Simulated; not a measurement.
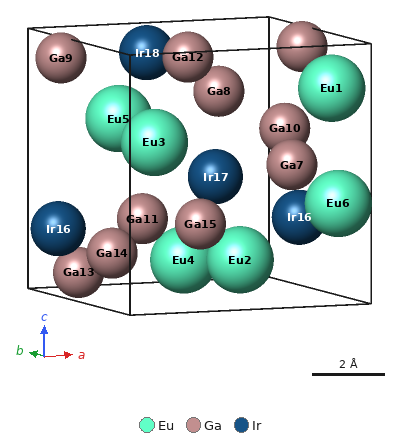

*The structure as given in the input (spheres-only view of the cell of the calculation, seen at an oblique angle; atoms are numbered from 1 in the order of the input). An atom can appear more than once, as a periodic image.*

# Run report: Eu2Ga3Ir, density-of-states calculation (part 1 of 3)

The run: density-of-states calculation of Eu2Ga3Ir (disordered cell, 18 atoms in the cell). Method and program: DFT PBEsol, scalar-relativistic, plane waves, PAW, spin-polarised.

The structure derives from a Materials Project entry. It belongs to a series of runs on one base structure; here: the glass on a finer mesh. Figures and captions count atoms from 1; the log counts them from 0 in places.

The input:
```yaml
crystal:
  lattice:
    - [7.3431918134, 0.0, 0.0]
    - [0.0, 7.3431918134, 0.0]
    - [0.0, 0.0, 7.3431918134]
  atoms:
    - { symbol: Eu, position: [0.8929186465, 0.1323283008, 0.8198753173], spin: 7.6 }
    - { symbol: Eu, position: [0.6477121048, 0.4504171461, 0.1384242191], spin: 7.2 }
    - { symbol: Eu, position: [0.2828149198, 0.4292193221, 0.6075237197], spin: 7.28 }
    - { symbol: Eu, position: [0.6092874482, 0.912568638, 0.0919387441], spin: 7.39 }
    - { symbol: Eu, position: [0.3371396026, -0.0947197144, 0.6480690316], spin: 7.35 }
    - { symbol: Eu, position: [0.8872572676, 1.0542190951, 0.3853365287], spin: 7.35 }
    - { symbol: Ga, position: [0.8507910552, 0.4233416546, 0.4979136857] }
    - { symbol: Ga, position: [0.6370422787, 0.6342567049, 0.7678078315] }
    - { symbol: Ga, position: [0.9798853082, 0.6289303074, 0.9251040807] }
    - { symbol: Ga, position: [-0.0451812262, 0.7394338117, 0.6007572816] }
    - { symbol: Ga, position: [0.3360699521, 0.6727191767, 0.287007755] }
    - { symbol: Ga, position: [0.3416613018, 0.239883803, 0.9526940586] }
    - { symbol: Ga, position: [0.1748433841, 0.9176374109, 0.0620453479] }
    - { symbol: Ga, position: [0.0799861732, 0.3647698963, 0.1973831374] }
    - { symbol: Ga, position: [0.3657964526, 0.1737396593, 0.3167814082] }
    - { symbol: Ir, position: [0.996083577, 0.6942968202, 0.2612072759] }
    - { symbol: Ir, position: [0.6503623086, 0.6996947403, 0.4322083388], spin: -0.11 }
    - { symbol: Ir, position: [0.3332513858, 0.6244523666, 0.9303656437], spin: -0.12 }
basis:
  ecutwfc: 420
kpoints:
  mp_grid: { grid: [2, 2, 2] }
hamiltonian:
  xc: pbesol
scf:
  occupations: { method: gaussian, width: 0.05 }
  lower_state_search: "off"
  n_extra_bands: 126
output:
  forces: true
  stress: true
  eigenvalues: true
  populations: true
  dos: { projected: true, de: 0.05 }
  bader: true
  write_density: true
  write_potential: true
  elf: true
  volumetric_format: npy
magnetization:
  spin_polarized: true
checkpoint:
  read: start.run
  write: ck
  compress: false
  write_wavefunctions: false
  write_every: 100000
```

Run on 8 threads of Arm Neoverse V1, 24 GiB of memory available, shared host.

Launch command:
```bash
dft run input.yaml --threads 8 --pin off --max-ram 14336MiB --backend cpu --events-out ev --progress --plain --runs-dir out
```

The program's output:
```
Warning: checkpoint.read: spin seed differs: saved dd8cf56764ed…, current da9172b745df…; the loaded state replaces the seed-built initial guess (but the starting_ns of a DFT+U solve that opens without the state's occupation matrices), so the run may converge into the producing seed's basin, or, where the symmetry group that follows from this deck's starting moments and starting_ns does not hold the saved magnetisation, lose that magnetisation at its first build. Where atoms have moved since the state was saved, this difference can also decide whether moments are moved with them. A self-consistent run of this deck without the state starts from its starting moments and, under a DFT+U term, its starting_ns
Eu: projections on atomic orbitals take those of the free atom [Kr 4d10] 4f7 5s2 5p6 5d0 6s2, of charge +0.00 (hamiltonian.pseudopotentials.projection_atoms); the dataset's partial waves leave at most 1.0e-3 of an orbital's norm unspanned inside its sphere
scf.n_extra_bands = 126 over 135 filled bands (N_el = 270.0): the run solves 261 bands
Engine: dft, aarch64-unknown-linux-gnu
Pseudopotentials: kind: paw
Pseudopotential: Eu, paw, valence charge 17, recommended cutoff 420 eV (normal), Eu.paw
Pseudopotential: Ga, paw, valence charge 13, recommended cutoff 420 eV (normal), Ga.paw
Pseudopotential: Ir, paw, valence charge 17, recommended cutoff 420 eV (normal), Ir.paw
Functional definition: PBEsol
  exchange = pbesol_x
  correlation = pbesol_c
Crystal: 18 atoms, lattice volume = 395.963 Å³
Basis set: ecut = 420 eV, 7809 PW (Γ), exchange–correlation on 100×100×100 points (8 copies of the dense FFT grid, shifted against one another)
Bands: 261, of which v1, the nominal top of the filled ones, is band 135 counted from 1 (134 counted from 0)
Symmetry: 1 space group operations
Space group: P1 (ITA 1), of the structure as read, at distance tolerance 7.3e-5 Å
Magnetic group: BNS 1.1 (UNI 1), of the structure as read, at distance tolerance 7.3e-5 Å
k-points: 8
Non-local potential: Eu, projectors of the file, l = 0: 3, l = 1: 2, l = 2: 2, l = 3: 3
Non-local potential: Ga, projectors of the file, l = 0: 2, l = 1: 2, l = 2: 3, l = 3: 1
Non-local potential: Ir, projectors of the file, l = 0: 3, l = 1: 2, l = 2: 2, l = 3: 1
PAW form: soft (Blöchl's): semilocal exchange-correlation on the pseudo side does not see the compensation charge
PAW frozen core: Eu, regenerated for the run's functional, and the local potential with it (the file was generated under x = pbe(κ = 0.804, μ = 0.2195149727645171), c = pbe(β = 0.06672455060314922))
PAW frozen core: Ga, regenerated for the run's functional, and the local potential with it (the file was generated under x = pbe(κ = 0.804, μ = 0.2195149727645171), c = pbe(β = 0.06672455060314922))
PAW frozen core: Ir, regenerated for the run's functional, and the local potential with it (the file was generated under x = pbe(κ = 0.804, μ = 0.2195149727645171), c = pbe(β = 0.06672455060314922))
PAW one-centre angular grid: Eu, 590 points (default); XC on 64 Gauss nodes
PAW one-centre angular grid: Ga, 590 points (default); XC on 64 Gauss nodes
PAW one-centre angular grid: Ir, 590 points (default); XC on 64 Gauss nodes
Initial density: read from a saved state, or passed on in memory by an earlier SCF of this step, an earlier step, the calling program or the single point that the run made first
Stability of the state it starts from, as read at its close in the collinear treatment: not read negative (Ritz values of 1 − χ₀K, real part plus size of imaginary part, from 0.57 to 1.1, by its mixing steps under no symmetry); its run was given moments
Starting moments: Σ|m| = 44.4 μB on 8 of 18 sites; this step starts from the density that it was given
Initial wavefunctions: pseudopotential atomic-orbital guess
Functional: x = pbesol(κ = 0.804, μ = 0.12345679012345678), c = pbesol(β = 0.046)
iter 1 solved again at ethr=3.72e-4 eV; its pass at ethr=3.10e-3 eV (dr2=1.00e0 eV) is discarded
SCF iter   1: F=—  HF=-121079.404054 eV  |F-HF|=—  |Δ(HF+E_count)|=         —  Δρ=1.29e-2 (↑1.29e-2 ↓4.94e-3)  dr2=1.02e0  dr2_m=1.43e-1  M=41.789 μB ∫|m|=42.569 μB  β_m=0.30  ethr=3.72e-4  ⟨swp⟩=6.4  Hψ=23068  notcnv=0
preconditioner: auto → Kerker (q_TF=auto, 2.560 Å⁻¹)  [metal: Δε(μ)=0.015 eV  Ē_g=17.766 eV  σ=0.050 eV  W_gap=0.16  n_scr=92 (ndim 8)  ℏωp=28.5 eV  f_vac=0.011  D(μ)=15.66/eV (n_scr^D=122)]
spin=Collinear: Kerker preconditioning applied to the charge; magnetization (m = ρ↑ − ρ↓) channel mixes plain (no charge-response kernel on spin).
SCF iter   2: F=—  HF=-121079.422409 eV  |F-HF|=—  |Δ(HF+E_count)|=   1.84e-2  Δρ=1.55e-2 (↑1.55e-2 ↓3.91e-3)  dr2=1.51e0  dr2_m=2.12e-1  M=42.130 μB ∫|m|=42.983 μB  β_m=0.24  ethr=3.72e-4  ⟨swp⟩=2.6  Hψ=7419  notcnv=0  defer=95
SCF iter   3: F=—  HF=-121079.338073 eV  |F-HF|=—  |Δ(HF+E_count)|=   8.43e-2  Δρ=7.54e-3 (↑7.54e-3 ↓3.62e-3)  dr2=4.46e-1  dr2_m=4.74e-2  M=42.084 μB ∫|m|=42.896 μB  β_m=0.26  ethr=3.72e-4  ⟨swp⟩=2.8  Hψ=5950  notcnv=0  defer=746
SCF iter   4: F=—  HF=-121079.328636 eV  |F-HF|=—  |Δ(HF+E_count)|=   9.44e-3  Δρ=1.31e-2 (↑1.31e-2 ↓2.88e-3)  dr2=1.04e0  dr2_m=1.52e-1  M=41.863 μB ∫|m|=42.649 μB  β_m=0.09  ethr=1.65e-4  ⟨swp⟩=2.4  Hψ=4757  notcnv=0  defer=868  recentre
SCF iter   5: F=—  HF=-121079.314054 eV  |F-HF|=—  |Δ(HF+E_count)|=   1.46e-2  Δρ=6.33e-3 (↑6.33e-3 ↓2.93e-3)  dr2=3.17e-1  dr2_m=3.38e-2  M=42.042 μB ∫|m|=42.839 μB  β_m=0.11  ethr=1.65e-4  ⟨swp⟩=2.1  Hψ=5143  notcnv=0  defer=793
SCF iter   6: F=—  HF=-121079.282079 eV  |F-HF|=—  |Δ(HF+E_count)|=   3.20e-2  Δρ=5.34e-3 (↑5.34e-3 ↓1.41e-3)  dr2=1.70e-1  dr2_m=2.51e-2  M=42.017 μB ∫|m|=42.805 μB  β_m=0.14  ethr=1.17e-4  ⟨swp⟩=2.4  Hψ=4781  notcnv=0  defer=795
SCF iter   7: F=—  HF=-121079.271802 eV  |F-HF|=—  |Δ(HF+E_count)|=   1.03e-2  Δρ=3.00e-3 (↑3.00e-3 ↓7.77e-4)  dr2=5.45e-2  dr2_m=7.89e-3  M=42.047 μB ∫|m|=42.851 μB  β_m=0.21  ethr=6.30e-5  ⟨swp⟩=2.1  Hψ=4946  notcnv=0  defer=868
SCF iter   8: F=—  HF=-121079.271480 eV  |F-HF|=—  |Δ(HF+E_count)|=   3.22e-4  Δρ=3.61e-3 (↑3.61e-3 ↓5.67e-4)  dr2=6.66e-2  dr2_m=1.17e-2  M=42.040 μB ∫|m|=42.847 μB  β_m=0.18  ethr=2.02e-5  ⟨swp⟩=1.8  Hψ=3904  notcnv=0  defer=869
SCF iter   9: F=—  HF=-121079.270504 eV  |F-HF|=—  |Δ(HF+E_count)|=   9.76e-4  Δρ=3.22e-3 (↑3.22e-3 ↓4.03e-4)  dr2=5.21e-2  dr2_m=9.37e-3  M=42.043 μB ∫|m|=42.854 μB  β_m=0.29  ethr=2.02e-5  ⟨swp⟩=1.7  Hψ=3678  notcnv=0  defer=870
SCF iter  10: F=—  HF=-121079.268601 eV  |F-HF|=—  |Δ(HF+E_count)|=   1.90e-3  Δρ=6.88e-4 (↑6.88e-4 ↓2.33e-4)  dr2=2.74e-3  dr2_m=4.22e-4  M=42.031 μB ∫|m|=42.836 μB  β_m=0.30  ethr=1.93e-5  ⟨swp⟩=1.9  Hψ=3857  notcnv=0  defer=869
SCF iter  11: F=—  HF=-121079.268617 eV  |F-HF|=—  |Δ(HF+E_count)|=   1.54e-5  Δρ=6.28e-4 (↑6.28e-4 ↓1.77e-4)  dr2=2.09e-3  dr2_m=3.57e-4  M=42.030 μB ∫|m|=42.835 μB  β_m=0.27  ethr=1.02e-6  ⟨swp⟩=1.6  Hψ=3673  notcnv=0  defer=869
SCF iter  12: F=—  HF=-121079.268581 eV  |F-HF|=—  |Δ(HF+E_count)|=   3.61e-5  Δρ=5.09e-4 (↑5.09e-4 ↓1.41e-4)  dr2=1.32e-3  dr2_m=2.39e-4  M=42.030 μB ∫|m|=42.835 μB  β_m=0.25  ethr=7.73e-7  ⟨swp⟩=1.2  Hψ=3320  notcnv=0  defer=869
SCF iter  13: F=—  HF=-121079.268579 eV  |F-HF|=—  |Δ(HF+E_count)|=   1.54e-6  Δρ=3.17e-4 (↑3.17e-4 ↓9.74e-5)  dr2=5.63e-4  dr2_m=9.21e-5  M=42.032 μB ∫|m|=42.838 μB  β_m=0.24  ethr=4.89e-7  ⟨swp⟩=1.5  Hψ=3412  notcnv=0  defer=869
SCF iter  14: F=—  HF=-121079.268607 eV  |F-HF|=—  |Δ(HF+E_count)|=   2.84e-5  Δρ=3.28e-4 (↑3.28e-4 ↓6.29e-5)  dr2=5.41e-4  dr2_m=9.78e-5  M=42.033 μB ∫|m|=42.838 μB  β_m=0.19  ethr=2.09e-7  ⟨swp⟩=1.6  Hψ=3648  notcnv=0  defer=869
SCF iter  15: F=—  HF=-121079.268589 eV  |F-HF|=—  |Δ(HF+E_count)|=   1.81e-5  Δρ=1.22e-4 (↑1.22e-4 ↓5.15e-5)  dr2=1.00e-4  dr2_m=1.37e-5  M=42.031 μB ∫|m|=42.837 μB  β_m=0.35  ethr=2.00e-7  ⟨swp⟩=1.1  Hψ=3308  notcnv=0  defer=869
SCF iter  16: F=—  HF=-121079.268609 eV  |F-HF|=—  |Δ(HF+E_count)|=   1.97e-5  Δρ=2.71e-4 (↑2.71e-4 ↓2.79e-5)  dr2=3.36e-4  dr2_m=6.70e-5  M=42.035 μB ∫|m|=42.842 μB  β_m=0.23  ethr=3.72e-8  ⟨swp⟩=1.6  Hψ=3817  notcnv=0  defer=869  recentre
SCF iter  17: F=—  HF=-121079.268589 eV  |F-HF|=—  |Δ(HF+E_count)|=   2.01e-5  Δρ=6.05e-5 (↑6.05e-5 ↓1.97e-5)  dr2=2.02e-5  dr2_m=3.38e-6  M=42.032 μB ∫|m|=42.838 μB  β_m=0.29  ethr=3.72e-8  ⟨swp⟩=1.5  Hψ=3654  notcnv=0  defer=869
SCF iter  18: F=—  HF=-121079.267598 eV  |F-HF|=—  |Δ(HF+E_count)|=   9.91e-4  Δρ=3.79e-5 (↑3.79e-5 ↓1.34e-5)  dr2=7.18e-6  dr2_m=1.41e-6  M=42.032 μB ∫|m|=42.838 μB  β_m=0.43  ethr=7.48e-9  ⟨swp⟩=1.6  Hψ=3582  notcnv=0  defer=869
SCF iter  19: F=—  HF=-121079.267599 eV  |F-HF|=—  |Δ(HF+E_count)|=   1.25e-6  Δρ=8.12e-5 (↑8.12e-5 ↓8.86e-6)  dr2=3.20e-5  dr2_m=6.14e-6  M=42.032 μB ∫|m|=42.839 μB  β_m=0.43  ethr=2.66e-9  ⟨swp⟩=1.6  Hψ=3772  notcnv=0  defer=869
SCF iter  20: F=—  HF=-121079.267598 eV  |F-HF|=—  |Δ(HF+E_count)|=   6.67e-7  Δρ=5.09e-5 (↑5.09e-5 ↓5.94e-6)  dr2=1.10e-5  dr2_m=2.47e-6  M=42.032 μB ∫|m|=42.839 μB  β_m=0.33  ethr=2.66e-9  ⟨swp⟩=1.5  Hψ=3662  notcnv=0  defer=869
SCF iter  21: F=—  HF=-121079.267598 eV  |F-HF|=—  |Δ(HF+E_count)|=   3.61e-7  Δρ=1.74e-5 (↑1.74e-5 ↓4.46e-6)  dr2=1.54e-6  dr2_m=2.76e-7  M=42.032 μB ∫|m|=42.838 μB  β_m=0.33  ethr=2.66e-9  ⟨swp⟩=1.6  Hψ=3607  notcnv=0  defer=869
SCF iter  22: F=—  HF=-121079.267598 eV  |F-HF|=—  |Δ(HF+E_count)|=   8.02e-8  Δρ=1.73e-5 (↑1.73e-5 ↓3.57e-6)  dr2=1.69e-6  dr2_m=2.65e-7  M=42.032 μB ∫|m|=42.838 μB  β_m=0.27  ethr=5.71e-10  ⟨swp⟩=1.6  Hψ=3649  notcnv=0  defer=869
SCF iter  23: F=—  HF=-121079.267598 eV  |F-HF|=—  |Δ(HF+E_count)|=   5.42e-8  Δρ=7.23e-6 (↑7.23e-6 ↓2.76e-6)  dr2=4.23e-7  dr2_m=4.15e-8  M=42.032 μB ∫|m|=42.838 μB  β_m=0.24  ethr=5.71e-10  ⟨swp⟩=1.4  Hψ=3413  notcnv=0  defer=869
SCF iter  24: F=—  HF=-121079.267598 eV  |F-HF|=—  |Δ(HF+E_count)|=   1.56e-8  Δρ=4.30e-6 (↑4.30e-6 ↓2.30e-6)  dr2=1.98e-7  dr2_m=1.24e-8  M=42.032 μB ∫|m|=42.838 μB  β_m=0.28  ethr=1.57e-10  ⟨swp⟩=1.6  Hψ=3516  notcnv=0  defer=869
SCF iter  25: F=—  HF=-121079.267598 eV  |F-HF|=—  |Δ(HF+E_count)|=   6.77e-9  Δρ=3.77e-6 (↑3.77e-6 ↓1.72e-6)  dr2=1.09e-7  dr2_m=1.35e-8  M=42.032 μB ∫|m|=42.838 μB  β_m=0.40  ethr=7.33e-11  ⟨swp⟩=1.6  Hψ=3450  notcnv=0  defer=869
SCF iter  26: F=—  HF=-121079.267598 eV  |F-HF|=—  |Δ(HF+E_count)|=   1.07e-8  Δρ=7.04e-6 (↑7.04e-6 ↓1.28e-6)  dr2=2.70e-7  dr2_m=4.44e-8  M=42.032 μB ∫|m|=42.838 μB  β_m=0.31  ethr=3.70e-11  ⟨swp⟩=12.3  Hψ=26003  notcnv=0  recentre
SCF iter  27: F=-121079.267598 eV  HF=-121079.267598 eV  |F-HF|=3.53e-8  |Δ(HF+E_count)|=   8.76e-9  Δρ=2.67e-6 (↑2.67e-6 ↓1.17e-6)  dr2=5.95e-8  dr2_m=6.36e-9  M=42.032 μB ∫|m|=42.838 μB  ethr=3.70e-11  ⟨swp⟩=5.6  Hψ=17026  notcnv=0
SCF 1 converged in 27 iterations: F = -121079.267598 eV  dr2 = 5.95e-8
  greatest PAW one-centre occupation: 1.001 electrons in one spin orbital (limit 2), on the Eu atom at site 0 (counted from 0), in its partial waves of l = 0
```

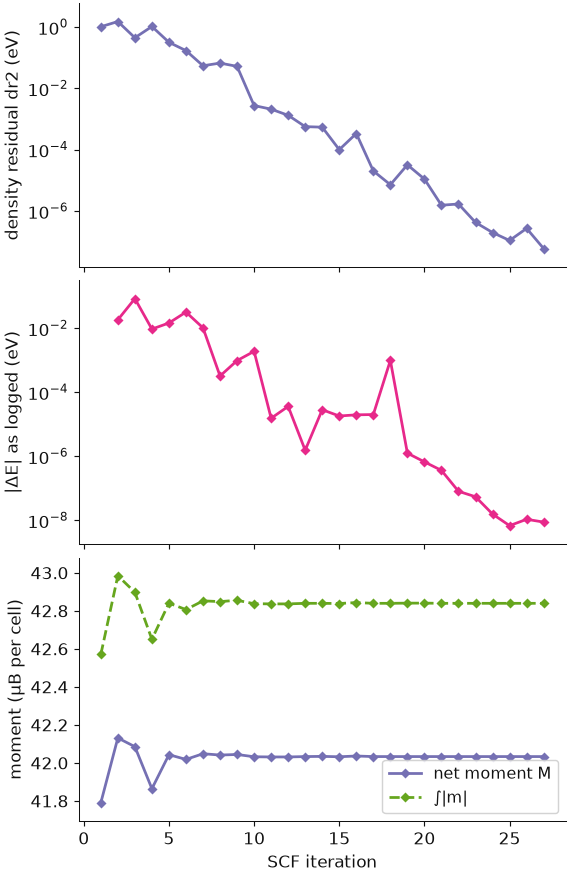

*Convergence of the self-consistent field: density residual dr2, size of the energy change and magnetic moment against the SCF iteration.*

The residual falls unevenly and jumps up by a factor of two or more 4 times on the way down. The net moment goes from 41.8 to 42.0 μB per cell.

Timing: the PBEsol single point behind this (18 atoms in its input) took 77 s on 8 threads of Arm Neoverse V1. The machine was shared, so the time is rough. The program was a development build.
